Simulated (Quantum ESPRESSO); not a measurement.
# How the atoms of Al vibrate

Al (space group P6₃/mmc, No. 194). The arrows show how the atoms move in three of the vibrations at the zone centre; half a period later all arrows turn round. Modes computed with LDA in Quantum ESPRESSO from force constants that density-functional perturbation theory gave on 3 × 3 × 1 wavevectors (a plane-wave cutoff of 435 eV and 12 × 12 × 4 k-points), at the computed lattice constants.

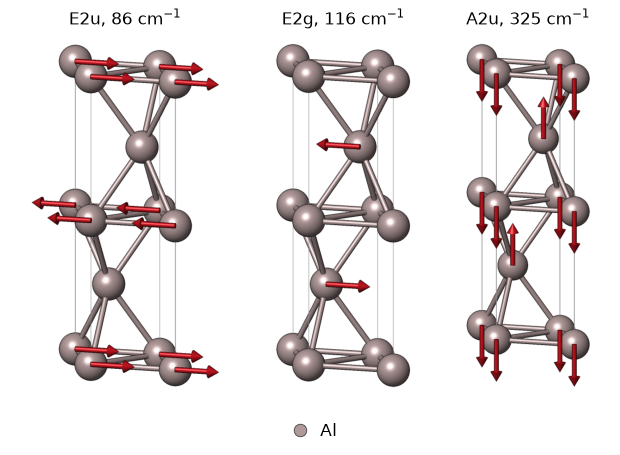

The E2u mode at 86 cm⁻¹ is twofold, so the motion can also point elsewhere. The E2g mode at 116 cm⁻¹ is twofold, so the motion can also point elsewhere. The A2u mode at 325 cm⁻¹.

This is not the usual form of Al, which has the space group Fm3̄m.

Wall times in the study that this comes from, which may hold more runs than are used here (LDA, Al, 4 atoms, k-mesh 12×12×4, cutoff 32 Ry), all on 4 MPI ranks of Arm Neoverse V2, shared host:

| program | run | q-mesh | wall time |
| --- | --- | --- | --- |
| Quantum ESPRESSO's pw.x | SCF | – | 2.9 s |
| Quantum ESPRESSO's ph.x | phonons by linear response | 3×3×1 | 4.8 min |

Each time is that of one step. Some steps read the files of earlier runs, which need not all be listed here.

[This study's Quantum ESPRESSO runs used version 7.5.]
